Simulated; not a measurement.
**Monolayer MoSeS: surface electronic structure**

How far below the vacuum do the levels of monolayer MoSeS lie, and where along the normal do they sit?

Method: DFT, LDA, plane-wave PAW, default files, scalar-relativistic, in the first sound run; inputs show where later runs differ.

## (1) The structure

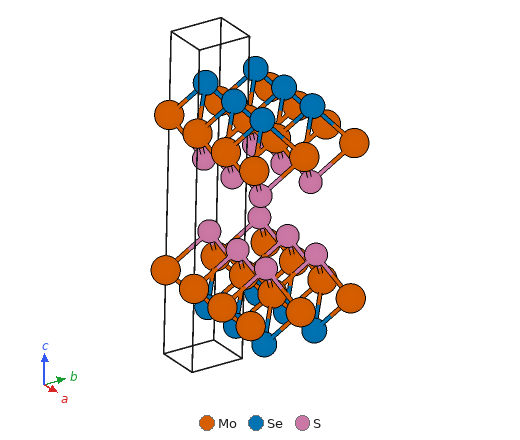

The starting structure, seen slightly off an axis (molybdenum orange, selenium blue, sulfur pink). 3×2×1 cells are drawn. Bonds to atoms that aren't drawn are left out. Some periodic images of atoms are drawn too.

## (2) The crystal that the slab is cut from

The crystal itself, as given and without relaxation, is the reference for what the surface changes.

input.yaml reads:

```yaml
crystal:
  lattice:
    - [3.2525112014, 0.0, 0.0]
    - [-1.6262556007, 2.8167573265, 0.0]
    - [0.0, 0.0, 13.61727037]
  atoms:
    - { symbol: Mo, position: [0.0, 0.0, 0.74085225] }
    - { symbol: Mo, position: [0.0, 0.0, 0.25914775] }
    - { symbol: Se, position: [0.3333333333, 0.6666666667, 0.13511245] }
    - { symbol: Se, position: [0.6666666667, 0.3333333333, 0.86488755] }
    - { symbol: S, position: [0.6666666667, 0.3333333333, 0.6294122] }
    - { symbol: S, position: [0.3333333333, 0.6666666667, 0.3705878] }
kpoints:
  mp_grid: { grid: [12, 12, 2] }
scf:
  occupations: { method: fermi_dirac, width: 0.02 }
  n_extra_bands: 12
hamiltonian:
  xc: lda
  pseudopotentials: { kind: paw }
output:
  forces: true
  stress: true
  efg: { contact_densities: true }
  dos:
    projected: true
    de: 0.05
    e_range: [-30, 12]
    nscf_kmesh: { grid: [18, 18, 4] }
```

Started as:

```sh
> dft run input.yaml --threads 2 --pin off --max-ram 4096MiB --backend cpu --events-out ev --progress --plain --runs-dir out
```

Numbers of over 12 decimals in the logs are rounded to 6 here.

Log:

```text
scf.n_extra_bands = 12 over 36 filled bands (N_el = 72.0): the run solves 48 bands
Mo: output.efg is read without spin–orbit coupling, which moves field gradients at and beside such atoms by some per cent and up to a factor of two; PAW files take it under magnetization.noncollinear and magnetization.spin_orbit
Engine: dft, aarch64-unknown-linux-gnu
Pseudopotentials: kind: paw
Pseudopotential: Mo, paw, valence charge 14, recommended cutoff 420 eV (normal), Mo.paw
Pseudopotential: Se, paw, valence charge 16, recommended cutoff 420 eV (normal), Se.paw
Pseudopotential: S, paw, valence charge 6, recommended cutoff 420 eV (normal), S.paw
Functional definition: SPW92
  exchange = slater_x
  correlation = pw_c
Crystal: 6 atoms, lattice volume = 124.755 Å³
Basis set: ecut = 420 eV, 2481 PW (Γ)
Bands: 48, of which v1, the nominal top of the filled ones, is band 36 counted from 1 (35 counted from 0)
Symmetry: 12 space group operations
Space group: P-3m1 (ITA 164), of the structure as read, at distance tolerance 5.0e-5 Å
k-points: 38 of 288
Non-local potential: Mo, projectors of the file, l = 0: 3, l = 1: 2, l = 2: 2, l = 3: 1
Non-local potential: Se, projectors of the file, l = 0: 2, l = 1: 2, l = 2: 3, l = 3: 1
Non-local potential: S, projectors of the file, l = 0: 2, l = 1: 2, l = 2: 2
PAW form: soft (Blöchl's): semilocal exchange-correlation on the pseudo side does not see the compensation charge
PAW frozen core: Mo, regenerated for the run's functional, and the local potential with it (the file was generated under x = pbe(κ = 0.804, μ = 0.219515), c = pbe(β = 0.066725))
PAW frozen core: Se, regenerated for the run's functional, and the local potential with it (the file was generated under x = pbe(κ = 0.804, μ = 0.219515), c = pbe(β = 0.066725))
PAW frozen core: S, regenerated for the run's functional, and the local potential with it (the file was generated under x = pbe(κ = 0.804, μ = 0.219515), c = pbe(β = 0.066725))
PAW one-centre angular grid: Mo, 590 points (default); XC on 64 Gauss nodes
PAW one-centre angular grid: Se, 590 points (default); XC on 64 Gauss nodes
PAW one-centre angular grid: S, 110 points (default); XC on 64 Gauss nodes
Initial density: superposition of atomic densities (neutral atoms: chi_scale 0, normalization atom), corrected by the library's trained network
Initial wavefunctions: pseudopotential atomic-orbital guess
Functional: x = slater, c = lda
SCF iter   1: F=—  HF=-22196.222970 eV  |F-HF|=—  |Δ(HF+E_count)|=         —  Δρ=8.29e-3  dr2=3.04e-1  ethr=1.77e-3  ⟨swp⟩=6.6  Hψ=7223  notcnv=0  defer=9
preconditioner: auto → Resta (q_TF=auto, 2.489 Å⁻¹)  ε∞=5.5  [insulator: Δε(μ)=0.894 eV  Ē_g=9.377 eV  σ=0.020 eV  W_gap=1.00  n_scr=40 (ndim 8)  ℏωp=19.9 eV  f_vac=0.119  D(μ)=0.00/eV (n_scr^D=0)  ε∞_Penn≈5.5]
SCF iter   2: F=—  HF=-22196.201813 eV  |F-HF|=—  |Δ(HF+E_count)|=   2.12e-2  Δρ=4.14e-3  dr2=3.50e-2  ethr=4.23e-4  ⟨swp⟩=2.3  Hψ=2454  notcnv=0  defer=143
SCF iter   3: F=—  HF=-22196.199150 eV  |F-HF|=—  |Δ(HF+E_count)|=   2.66e-3  Δρ=2.52e-3  dr2=3.08e-3  ethr=4.86e-5  ⟨swp⟩=2.0  Hψ=2167  notcnv=0  defer=150
SCF iter   4: F=—  HF=-22196.199456 eV  |F-HF|=—  |Δ(HF+E_count)|=   3.06e-4  Δρ=6.18e-4  dr2=8.11e-4  ethr=4.27e-6  ⟨swp⟩=2.0  Hψ=2275  notcnv=0  defer=150
SCF iter   5: F=—  HF=-22196.199363 eV  |F-HF|=—  |Δ(HF+E_count)|=   9.33e-5  Δρ=1.74e-4  dr2=9.18e-5  ethr=1.13e-6  ⟨swp⟩=2.2  Hψ=2804  notcnv=0  defer=150
SCF iter   6: F=—  HF=-22196.199358 eV  |F-HF|=—  |Δ(HF+E_count)|=   4.98e-6  Δρ=6.85e-5  dr2=9.57e-6  ethr=1.27e-7  ⟨swp⟩=1.9  Hψ=1779  notcnv=0  defer=150
SCF iter   7: F=—  HF=-22196.199360 eV  |F-HF|=—  |Δ(HF+E_count)|=   1.87e-6  Δρ=2.14e-5  dr2=1.13e-6  ethr=1.33e-8  ⟨swp⟩=2.4  Hψ=2574  notcnv=0  defer=150
SCF iter   8: F=-22196.199360 eV  HF=-22196.199360 eV  |F-HF|=5.49e-9  |Δ(HF+E_count)|=   3.98e-7  Δρ=5.89e-6  dr2=7.78e-8  ethr=1.39e-10  ⟨swp⟩=9.5  Hψ=8172  notcnv=0
SCF 1 converged in 8 iterations: F = -22196.199360 eV  dr2 = 7.78e-8
  greatest PAW one-centre occupation: 1.000 electrons in one spin orbital (limit 2), on the Se atom at site 3 (counted from 0), in its partial waves of l = 2
NSCF: frozen V_eff on 138 k-points
SCF converged after 8 iterations
Free energy (F): -22196.199360 eV
Harris-Foulkes:  -22196.199360 eV  (|F-HF|=5.49e-9)
Internal energy: -22196.199360 eV  (E = F + TS)
E sigma→0 (E₀):  -22196.199360 eV
Fermi energy:    10.425941 eV
--- Per-component energies (eV) ---
  E_band       = -1107.681555
  E_kinetic    = 1335.739481
  E_local      = -10958.821433  (includes V_loc(G=0)·N_el)
  E_nonlocal   = -823.713454
  E_hartree    = 5024.363879
  E_xc         = -765.334138
  E_vxc        = -830.792867  (∫ρ·V_xc dr)
  E_paw        = -10970.225681  (= ΣΔE_a)
  E_vpaw       = 121.165027  (= ΣTr[D̂ρ^β])
  E_aug_tail   = -0.001186  (compensation charges beyond the density's cutoff)
  E_ewald      = -5043.893581
  E_core_change = 5.686752  (= ΣΔE_core)
  E_smearing   = -0.000000  (= −TS)
  E_closure    = -0.000000  (closes the sum)
  Σ components = -22196.199360   (vs F -22196.199360, Δ=0.00e0)
--- Forces (eV/Å), atoms counted from 1 ---
  atom   1  Mo     0.00000000     0.00000000    -0.01304743
  atom   2  Mo     0.00000000    -0.00000000     0.01304743
  atom   3  Se     0.00000000    -0.00000000     0.35035409
  atom   4  Se     0.00000000     0.00000000    -0.35035409
  atom   5  S      0.00000000     0.00000000     0.34865299
  atom   6  S      0.00000000    -0.00000000    -0.34865299
  max |Σ_I F_I| component: 1.11e-16 eV/Å
--- Stress (GPa, compression-positive) ---
       -5.988541       0.000000       0.000000
        0.000000      -5.988541       0.000000
        0.000000       0.000000      -4.115211
  P = ⅓ Tr σ = -5.3641 GPa (-53.641 kbar)
--- PAW observables at the nuclei: V_zz in 10²¹ V/m², potentials from the cell's mean, atoms counted from 1 ---
  atom   1  Mo V_zz =    -7.352513   η = 0.0000   by run symmetry: allowed
            electrostatic potential = -6350.530614 V   contact ρ = 592709.082718 e/Å³
  atom   2  Mo V_zz =    -7.352513   η = 0.0000   by run symmetry: allowed
            electrostatic potential = -6350.530614 V   contact ρ = 592709.082718 e/Å³
  atom   3  Se V_zz =   -10.523319   η = 0.0000   by run symmetry: allowed
            electrostatic potential = -4711.776911 V   contact ρ = 261632.907970 e/Å³
  atom   4  Se V_zz =   -10.523319   η = 0.0000   by run symmetry: allowed
            electrostatic potential = -4711.776911 V   contact ρ = 261632.907970 e/Å³
  atom   5  S  V_zz =    -5.770194   η = 0.0000   by run symmetry: allowed
            electrostatic potential = -1636.092998 V   contact ρ = 19607.630594 e/Å³
  atom   6  S  V_zz =    -5.770194   η = 0.0000   by run symmetry: allowed
            electrostatic potential = -1636.092998 V   contact ρ = 19607.630594 e/Å³
--- Band table (eV; the first three rows and the last of 38) ---
  k-point 0: bands = [... 32 lower, 8.2127, 8.3983, 9.1270, 9.9578, 12.2403, 12.2403, 12.2984, 12.2984, ... 8 higher]
  k-point 1: bands = [... 32 lower, 8.2127, 8.2127, 9.4487, 9.8771, 12.2532, 12.2532, 12.2825, 12.2825, ... 8 higher]
  k-point 2: bands = [... 32 lower, 8.2039, 8.7337, 9.1366, 9.8378, 12.0558, 12.1089, 12.1811, 12.3476, ... 8 higher]
  k-point 37: bands = [... 32 lower, 7.4112, 7.4112, 9.4315, 9.4315, 10.9639, 10.9778, 12.1883, 12.1883, ... 8 higher]
```

Elapsed: 19 s, on 2 threads of Arm Neoverse V2, shared host; peak memory 0.63 GiB.

In the SCF lines HF is the Harris–Foulkes energy and dr2 the Hartree energy of the density residual, in eV; the loop may stop once dr2 is under the threshold and the program's other checks hold. Hψ counts applications of the Hamiltonian.

Numbers from this step:

| Item | Value |
| --- | --- |
| free energy | -22196.1994 eV |
| Fermi energy | 10.43 eV |
| symmetry operations | 12 |
| pressure | -5.364 GPa |
| gap on the k-mesh | 0.9758 eV |
| zero of energy | valence-band maximum |
| share of occupied states in no projected shell | 0.0099 of the occupied states in the window |

The DOS has structure finer than the step of the table below, so its rows give means over 1 eV, whole bins alone (the curve runs from -16.3 to 6.14 eV). Peaks (eV: height): total -4.3: 12.8, -3.6: 10.8, 1.5: 11.4, 1.8: 10.3; Mo 4d -3.5: 3.75, -1.1: 4.62, 1.5: 8.30, 1.8: 6.56; S 3p -5.4: 2.94, -4.3: 4.11, -3.6: 4.11, -2.2: 2.37; Se 4p -4.3: 3.67, -3.6: 2.74, -2.2: 3.60, -1.8: 3.00; S 3s -12.5: 6.05.

* holds the states left over by the projection beside any projected weight of its own. Table of DOS by E, zero at the valence-band maximum; means over each step; 7 of 8 lines; values in states/eV/cell:

| E (eV) | total | Mo 4d | S 3p | Se 4p | S 3s | Se 4s | Mo 5s |
| --- | --- | --- | --- | --- | --- | --- | --- |
| -15 | 0.227 | 0.00117 | 0.00160 | 0.00248 | 0.0242 | 0.120 | 0.0769 |
| -14 | 1.33 | 0.0347 | 0.0122 | 0.0413 | 0.144 | 0.801 | 0.290 |
| -13 | 5.33 | 0.509 | 0.0637 | 0.0697 | 2.12 | 2.32 | 0.200 |
| -12 | 1.11 | 0.177 | 0.0127 | 0.00172 | 0.849 | 0.0475 | 0.00988 |
| -11 | 0 | 0 | 0 | 0 | 0 | 0 | 0 |
| -10 | 0 | 0 | 0 | 0 | 0 | 0 | 0 |
| -9 | 0 | 0 | 0 | 0 | 0 | 0 | 0 |
| -8 | 0 | 0 | 0 | 0 | 0 | 0 | 0 |
| -7 | 0 | 0 | 0 | 0 | 0 | 0 | 0 |
| -6 | 2.83 | 0.773 | 0.719 | 1.09 | 0.0387 | 0.0255 | 0.144 |
| -5 | 3.74 | 1.13 | 1.29 | 1.11 | 0.0290 | 0.0556 | 0.0709 |
| -4 | 6.29 | 1.82 | 2.12 | 1.76 | 0.172 | 0.143 | 0.168 |
| -3 | 4.54 | 1.72 | 1.56 | 1.11 | 0.0357 | 0.0219 | 0.0189 |
| -2 | 5.99 | 1.71 | 1.64 | 2.37 | 0.0659 | 0.0654 | 0.0214 |
| -1 | 4.40 | 2.47 | 0.985 | 0.762 | 0.0313 | 0.0223 | 0.0371 |
| 0 | 0.219 | 0.121 | 0.0825 | 0.00478 | 0.00402 | 0.00274 | 6.4e-4 |
| 1 | 2.19 | 1.44 | 0.199 | 0.406 | 0.00450 | 0.0325 | 0.0293 |
| 2 | 7.49 | 4.49 | 1.28 | 1.25 | 0.0892 | 0.0573 | 0.0830 |
| 3 | 3.91 | 1.84 | 0.879 | 0.853 | 0.0689 | 0.0461 | 0.0127 |
| 4 | 2.41 | 1.12 | 0.527 | 0.550 | 0.0653 | 0.0461 | 0.00509 |
| 5 | 0.359 | 0.0164 | 0.0150 | 0.0103 | 0.00774 | 0.00703 | 0.102 |

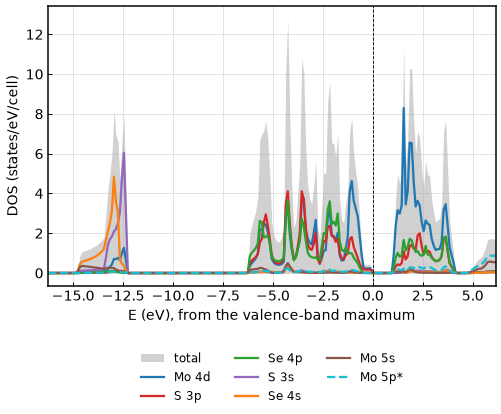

DOS against E.

This run's widths, added to any smearing of the DOS itself: Gaussian 0.45 eV, Lorentzian 0.1 eV plus 0.03 an eV of depth. The intensity by binding energy, zero at the valence-band maximum; values in % of the maximum within 13 eV:

| binding energy (eV) | 100 eV | 1486.7 eV | 5414.7 eV |
| --- | --- | --- | --- |
| 0 | 5.63 | 5.41 | 1.82 |
| 2 | 86.6 | 86.4 | 38.0 |
| 4 | 85.2 | 70.4 | 32.4 |
| 6 | 36.2 | 34.8 | 16.5 |
| 8 | 1.62 | 1.51 | 0.972 |
| 10 | 2.00 | 1.94 | 1.70 |
| 12 | 28.7 | 26.2 | 22.6 |
| 14 | 25.3 | 29.8 | 34.5 |
| 16 | 1.83 | 1.99 | 2.12 |

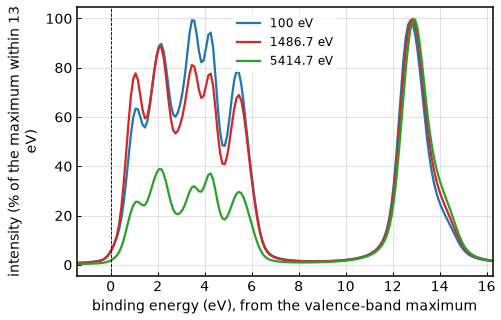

Intensity against binding energy.

Maxima picked by a test of local sharpness, so broad peaks and shoulders can be missing; peaks within 0.45 eV of a curve's cut are left out. Valence peaks, by row:

| photon energy (eV) | binding energy (eV) | height (% of the maximum within 13 eV) | main shell | its share (%) |
| --- | --- | --- | --- | --- |
| 100 | 12.78 | 99.18 | S 3s | 64.69 |
| 100 | 5.381 | 79.09 | S 3p | 72.36 |
| 100 | 4.231 | 94.88 | S 3p | 69.22 |
| 100 | 3.481 | 100 | S 3p | 75.22 |
| 100 | 2.131 | 89.93 | S 3p | 67.01 |
| 100 | 1.081 | 63.8 | S 3p | 64.96 |
| 1487 | 12.83 | 100 | Se 4s | 44.75 |
| 1487 | 5.431 | 69.07 | Mo 4d | 44.04 |
| 1487 | 4.231 | 78.1 | Mo 4d | 39.02 |
| 1487 | 3.481 | 81.52 | Mo 4d | 49.47 |
| 1487 | 2.081 | 88.82 | Se 4p | 43.46 |
| 1487 | 1.031 | 77.81 | Mo 4d | 70.91 |
| 5415 | 12.93 | 100 | Se 4s | 64.25 |
| 5415 | 5.481 | 29.64 | Se 4p | 54.11 |
| 5415 | 4.231 | 37.28 | Se 4p | 44.79 |
| 5415 | 3.531 | 31.96 | Se 4p | 49.39 |
| 5415 | 2.081 | 39.03 | Se 4p | 61.43 |
| 5415 | 1.131 | 25.76 | Mo 4d | 47.3 |

Recipe: projected DOS times atomic cross section and asymmetry factor (unpolarised light, 60° from the beam), occupied states only, Fermi edge at 300 K, a Lorentzian width of 0.1 eV growing by 0.03 eV per eV of binding energy, and a resolution of 0.45 eV. Curves are cut 10 eV under the photon energy, above any shell that the free atom's threshold puts out of reach, or at the lower edge of the window: 16.3 eV at 100 eV, 16.3 eV at 1486.7 eV and 16.3 eV at 5414.7 eV. Matrix elements of the solid and inelastic losses aren't modelled, nor non-dipole terms, which matter above 3 keV.

Share of each shell in the spectrum's area (%), by photon energy:

| shell | 100 eV | 1486.7 eV | 5414.7 eV |
| --- | --- | --- | --- |
| Mo 5s | 0.7 | 0.9 | 2.3 |
| Mo 4d | 8.8 | 35.4 | 13.9 |
| Se 4s | 11.1 | 16.5 | 36.6 |
| Se 4p | 9.7 | 23.8 | 24.5 |
| S 3s | 19.4 | 14.5 | 19.1 |
| S 3p | 50.1 | 8.7 | 3.4 |

Cross sections used, in Mb an electron:

| shell | 100 eV | 1486.7 eV | 5414.7 eV |
| --- | --- | --- | --- |
| Mo 5s | 0.014 | 2.2e-4 | 1.8e-5 |
| Mo 4d | 0.021 | 8.4e-4 | 1.1e-5 |
| Se 4s | 0.065 | 0.0011 | 8.1e-5 |
| Se 4p | 0.027 | 6.9e-4 | 2.4e-5 |
| S 3s | 0.12 | 9.8e-4 | 4.3e-5 |
| S 3p | 0.13 | 2.5e-4 | 3.5e-6 |

At this lattice the functional leaves a pressure of -5.4 GPa, which narrows the bands against the functional's own equilibrium.

[end of part 1 of 4]

[Logs are printed without paths, hosts, clocks, repeated set-up lines and the standing remarks that a program may print on its own settings, such as how far it seeks lower states.]

[Hosts, paths, dates, database ids (printed as entryN), source tags and the programs' standing remarks are cut or masked in the printed files.]

[Maps of the electrostatic potential energy from the program leave out the sawtooth potential of an applied field or a dipole correction, so their vacuum need not be flat; work functions include it.]
